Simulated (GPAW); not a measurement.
# Cost against accuracy in the optics of KTaO3

Settings are changed, step by step, from a base run on KTaO3.

Calculated with GPAW 26.7.0; DFT, PBE, plane-wave PAW (GPAW data sets), scalar-relativistic, RPA, optical limit.

**1. The structure**

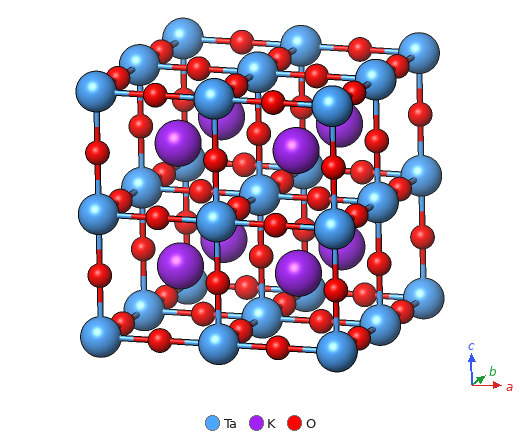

Start, viewed slightly off an axis; tantalum blue, potassium purple, oxygen red. 2×2×2 cells are drawn. Some periodic images of atoms are drawn too.

Coordinates:

```cif
data_structure
_symmetry_space_group_name_H-M 'P 1'
_symmetry_Int_Tables_number 1
_cell_length_a 3.9883
_cell_length_b 3.9883
_cell_length_c 3.9883
_cell_angle_alpha 90.000
_cell_angle_beta 90.000
_cell_angle_gamma 90.000
_cell_volume 63.44
loop_
_atom_site_label
_atom_site_type_symbol
_atom_site_fract_x
_atom_site_fract_y
_atom_site_fract_z
_atom_site_occupancy
Ta1 Ta 0.00000 0.00000 0.00000 1
K2 K 0.50000 0.50000 0.50000 1
O3 O 0.00000 0.00000 0.50000 1
O4 O 0.00000 0.50000 0.00000 1
O5 O 0.50000 0.00000 0.00000 1
```

**2. Bands for the response**

The response needs many more empty bands than the density does.

This step: DFT, PBE, plane-wave PAW (GPAW data sets), scalar-relativistic, bands at fixed density (GPAW 26.7.0).

nscf.py

```python
from ase.dft.bandgap import bandgap
from gpaw import GPAW, FermiDirac

calc = GPAW('gs.gpw').fixed_density(kpts={'size': (8, 8, 8), 'gamma': True}, nbands=62, convergence={'bands': 56},
                                    occupations=FermiDirac(0.001), txt='nscf.txt')
print('gap (eV)', bandgap(calc, output=None)[0])
print('direct gap (eV)', bandgap(calc, direct=True, output=None)[0])
print('top band over the Fermi level (eV)', min(calc.get_eigenvalues(kpt=k)[55] for k in range(len(calc.get_ibz_k_points()))) - calc.get_fermi_level())
calc.write('full.gpw', mode='all')
```

Command:

```console
> OMP_NUM_THREADS=1 python nscf.py
```

Numbers of over 12 decimals in the logs are rounded to 6 here.

Log:

```text
Diagonalizing LCAO Hamiltonian
Converting LCAO to pw mode
convergence criteria:
- Maximum integral of absolute [eigenst]ate change: 4e-08 eV^2 / valence electron
maximum number of iterations: 150

SCF iterations
|iter     |      energy | eigst |  dens |
|iter:   1||             | +3.40 |       |
|iter:   2||             | +2.20 |       |
|iter:   3||             | +0.91 |       |
[...]
|iter:  11||             | -6.54 |       |
|iter:  12||             | -7.33 |       |
|iter:  13||             | -7.73c|       |
SCF steps: 13
  __  _  _
 | _ |_)|_||  |
 |__||  | ||/\| - 26.7.0

Versions:
  Python: 3.12.14
  ASE:    3.29.0
  Numpy:  2.5.5
  Scipy:  1.18.1
  Libxc:  7.0.0

Input parameters:
  mode=PW(ecut=550.0),
  convergence={'bands': 56},
  gpts=array([24, 24, 24]),
  kpts=MonkhorstPack(size=(8, 8, 8), gamma=True),
  maxiter=150,
  nbands=62,
  occupations=Occupations(name='fermi-dirac', width=0.001, fixmagmom=False),
  parallel={},
  xc=XC(name='PBE')

--- standard output ---
gap (eV) 2.181279
direct gap (eV) 2.803417
top band over the Fermi level (eV) 31.090780
```

It took 99 s on 1 thread of Arm Neoverse V1, shared host; peak memory 0.25 GiB.

Numbers from this step:

| Property | Result |
| --- | --- |
| gap on the k-mesh | 2.181 eV |
| direct gap on the mesh | 2.803 eV |

**3. Dielectric function, RPA**

Local fields let the induced charge screen the field inside the cell, which as a rule lowers ε, most along directions where the density is uneven.

This step: DFT, PBE, plane-wave PAW (GPAW data sets), scalar-relativistic, RPA, optical limit (GPAW 26.7.0).

df.py

```python
from gpaw.response.df import DielectricFunction

df = DielectricFunction('full.gpw', frequencies={'type': 'nonlinear', 'domega0': 0.03, 'omega2': 8},
                        ecut=70,
                        eta=0.12,
                        nbands=56,
                        txt='df.txt')
for direction in ['x']:
    df.get_dielectric_function(xc='RPA', direction=direction, filename=f'df_{direction}.csv')
```

Command:

```console
> OMP_NUM_THREADS=1 python df.py
```

Log:

```text
Using integrator: PointIntegrator
NonLinearFrequencyDescriptor(from 0.000 to 102.839 eV, 543 points)
Nonperiodic BCs:  [False False False]
Using integrator: PointIntegrator
NonLinearFrequencyDescriptor(from 0.000 to 102.839 eV, 543 points)
Nonperiodic BCs:  [False False False]

Calculating chi0 body with:
    Ground state adapter containing:
    Number of spins: 1
    Number of kpoints: 512
    Number of irreducible kpoints: 35
    Number of completely occupied states: 20
    Number of partially occupied states: 20

    Linear response parametrization:
    q_c: [0.0, 0.0, 0.0]
[...]
Calculating chi0 optical extensions with:
    Ground state adapter containing:
    Number of spins: 1
    Number of kpoints: 512
    Number of irreducible kpoints: 35
    Number of completely occupied states: 20
    Number of partially occupied states: 20

    Linear response parametrization:
    Number of frequency points: 543
    Planewave cutoff: 70.0
    Number of bands: 56
    Number of planewaves: 81
    Broadening (eta): 0.12
Integrating chi0 head and wings.

Symmetries of q_c:
    Direct symmetries (Uq -> q): 48
    Indirect symmetries (TUq -> q): 0
In total 48 allowed symmetries.

35 groups of equivalent kpoints. 93.1640625% reduction.

Integral kind: spectral function wings
```

Wall time 21 s (1 thread); peak memory 0.44 GiB.

Read-outs, printed or worked out from the files:

| Property | Result |
| --- | --- |
| electronic dielectric constant ε∞, mean over x, y and z (by symmetry where fewer were run) | 4.723 |
| main peak of Im epsilon, first axis | 5.114 eV |

The Im ε, E ∥ x has structure finer than the step of the table below, so its rows give means over 1 eV, whole bins alone (the curve runs from 0 to 14.0 eV). Peaks (eV: height): 3.9: 6.11, 5.1: 6.72, 6.0: 6.04, 8.2: 2.84, 10.4: 5.46.

Values under the direct gap are tails of Lorentzian lines. Im ε, E ∥ x against photon energy; means over each step:

| photon energy (eV) | Im ε, E ∥ x |
| --- | --- |
| 1 | 0.0321 |
| 2 | 0.114 |
| 3 | 1.19 |
| 4 | 3.74 |
| 5 | 4.23 |
| 6 | 4.50 |
| 7 | 1.26 |
| 8 | 2.01 |
| 9 | 3.51 |
| 10 | 4.18 |
| 11 | 2.66 |
| 12 | 1.62 |
| 13 | 1.69 |

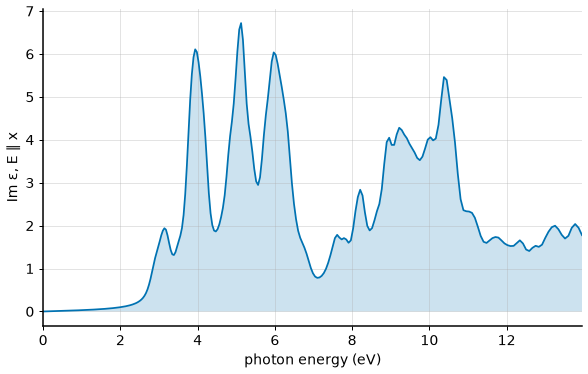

Im ε, E ∥ x against photon energy.

**4. ALDA kernel with scissors of 2 eV**

ALDA on top of RPA lets exchange and correlation respond too.

This step: DFT, PBE, plane-wave PAW (GPAW data sets), scalar-relativistic, linear-response TDDFT with the ALDA kernel, optical limit (GPAW 26.7.0).

df.py: that of step 3 with these lines changed.

```diff
@@ -6,4 +6,5 @@
                         nbands=56,
+                        eshift=2,
                         txt='df.txt')
 for direction in ['x']:
-    df.get_dielectric_function(xc='RPA', direction=direction, filename=f'df_{direction}.csv')
+    df.get_dielectric_function(xc='ALDA', direction=direction, filename=f'df_{direction}.csv')
```

Command:

```console
> OMP_NUM_THREADS=1 python df.py
```

Log:

```text
Using integrator: PointIntegrator
NonLinearFrequencyDescriptor(from 0.000 to 102.839 eV, 543 points)
Nonperiodic BCs:  [False False False]
Using integrator: PointIntegrator
NonLinearFrequencyDescriptor(from 0.000 to 102.839 eV, 543 points)
Nonperiodic BCs:  [False False False]

Calculating chi0 body with:
    Ground state adapter containing:
    Number of spins: 1
    Number of kpoints: 512
    Number of irreducible kpoints: 35
    Number of completely occupied states: 20
    Number of partially occupied states: 20

    Linear response parametrization:
    q_c: [0.0, 0.0, 0.0]
[...]
Calculating chi0 optical extensions with:
    Ground state adapter containing:
    Number of spins: 1
    Number of kpoints: 512
    Number of irreducible kpoints: 35
    Number of completely occupied states: 20
    Number of partially occupied states: 20

    Linear response parametrization:
    Number of frequency points: 543
    Planewave cutoff: 70.0
    Number of bands: 56
    Number of planewaves: 81
    Broadening (eta): 0.12
Integrating chi0 head and wings.

Symmetries of q_c:
    Direct symmetries (Uq -> q): 48
    Indirect symmetries (TUq -> q): 0
In total 48 allowed symmetries.

35 groups of equivalent kpoints. 93.1640625% reduction.

Integral kind: spectral function wings
```

Run time: 27 s. Hardware: 1 thread; peak memory 1.1 GiB.

This step gave:

```
electronic dielectric constant ε∞, mean over x, y and z (by symmetry where fewer were run) : 3.985
main peak of Im epsilon, first axis                                                        : 7.103 eV
```

The Im ε has structure finer than the step of the table below, so its rows give means over 0.5 eV, whole bins alone (the curve runs from 0 to 14.0 eV). Peaks (eV: height): base run 3.94: 6.11, 5.12: 6.72, 5.97: 6.04, 8.21: 2.84, 10.38: 5.46; ALDA kernel with scissors of 2 eV 5.92: 6.29, 7.10: 7.02, 7.97: 6.25, 10.24: 2.83, 12.42: 5.47.

The runs together. Table of Im ε by photon energy; means over each step:

| photon energy (eV) | base run | ALDA kernel with scissors of 2 eV |
| --- | --- | --- |
| 0.5 | 0.0142 | 0.00495 |
| 1.0 | 0.0312 | 0.0102 |
| 1.5 | 0.0560 | 0.0163 |
| 2.0 | 0.103 | 0.0237 |
| 2.5 | 0.293 | 0.0334 |
| 3.0 | 1.47 | 0.0475 |
| 3.5 | 1.92 | 0.0704 |
| 4.0 | 5.15 | 0.117 |
| 4.5 | 2.30 | 0.312 |
| 5.0 | 5.27 | 1.52 |
| 5.5 | 3.73 | 2.03 |
| 6.0 | 5.43 | 5.31 |
| 6.5 | 2.79 | 2.46 |
| 7.0 | 1.00 | 5.55 |
| 7.5 | 1.43 | 3.91 |
| 8.0 | 2.06 | 5.58 |
| 8.5 | 2.24 | 2.68 |
| 9.0 | 3.83 | 0.963 |
| 9.5 | 3.89 | 1.43 |
| 10.0 | 3.94 | 2.07 |
| 10.5 | 4.65 | 2.28 |
| 11.0 | 2.37 | 3.96 |
| 11.5 | 1.70 | 4.12 |
| 12.0 | 1.59 | 4.09 |
| 12.5 | 1.52 | 4.64 |
| 13.0 | 1.73 | 2.40 |
| 13.5 | 1.85 | 1.79 |

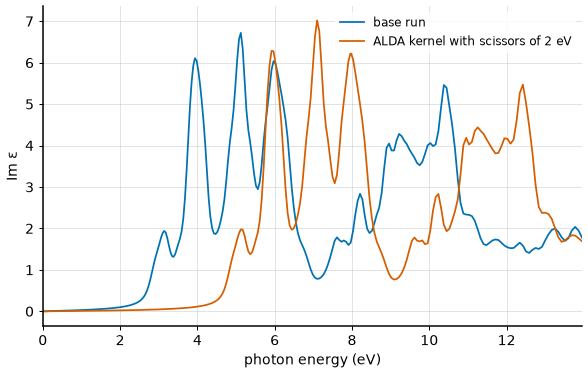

Im ε against photon energy.

ε∞ goes from 4.72 to 3.99 and the main peak goes from 5.11 to 7.10 eV, at about the same cost with the bands' step included (this step alone took 27 s, against 21 s). Kernel and scissors change together here, so their effects are mixed.

**5. Results**

| Property | Result |
| --- | --- |
| electronic dielectric constant ε∞, mean over x, y and z (by symmetry where fewer were run) (RPA) | 4.72 |
| main peak of Im epsilon, first axis | 5.11 eV |

**Reading.** ε∞ moves in “ALDA kernel with scissors of 2 eV” (-16 %). On the mesh the gap is 2.18 eV and the least direct gap 2.80 eV, so on this mesh the band edges lie at different points. In the base spectrum excitons and phonon-assisted transitions are missing; PBE gaps are as a rule too small, which pulls the onset down and ε∞ up. Spin-orbit coupling is left out although heavy atoms are present. The sum runs over mesh points, so small or evenly spaced maxima can still be ripples of the mesh. In this version of GPAW the matrix elements of the optical limit are incomplete, which can lower ε − 1 by up to a tenth where first-row anions or d states rule, and shift it by more in d metals.

[Machine, clock and banner lines and Python warnings are left out of the logs.]

[Logs are printed without paths, hosts, clocks, repeated set-up lines and the standing remarks that a program may print on its own settings, such as how far it seeks lower states.]

[Hosts, paths, dates, database ids (printed as entryN), source tags and the programs' standing remarks are cut or masked in the printed files.]
